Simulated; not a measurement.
# Relaxation around Nb on the Sn site in SnO₂

Nb on the Sn site in SnO₂, a crystal with space group P4₂/mnm: charge state +1, in a supercell of 72 atoms. The atoms were relaxed with r²SCAN.

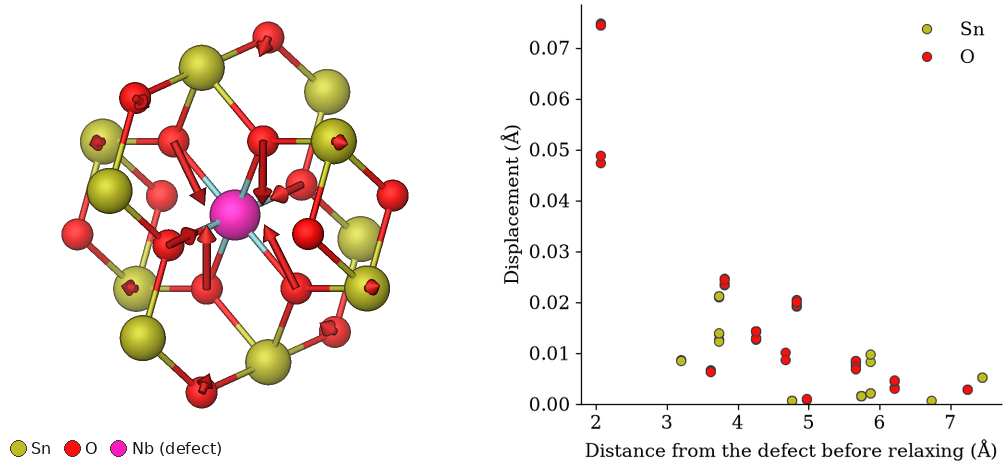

Left: the surroundings of the defect before relaxing, with arrows 20 times as long as the displacements. Right: how far each other atom moves.

The nearest neighbours of the Nb atom are six O. Their distance from it shrinks from 2.06 to 2.00 Å on average. The largest displacement of another atom is 0.07 Å; beyond 4.8 Å, half the shortest distance between a defect and its periodic image, no atom moves by more than 0.03 Å.

Cost of the run (relaxation of atoms, r2SCAN, NbSn23O48, 72 atoms, charge +1, k-mesh 1×1×1, cutoff 500 eV): 2.8 min of wall time on 4 threads of Arm Neoverse V2, shared host.
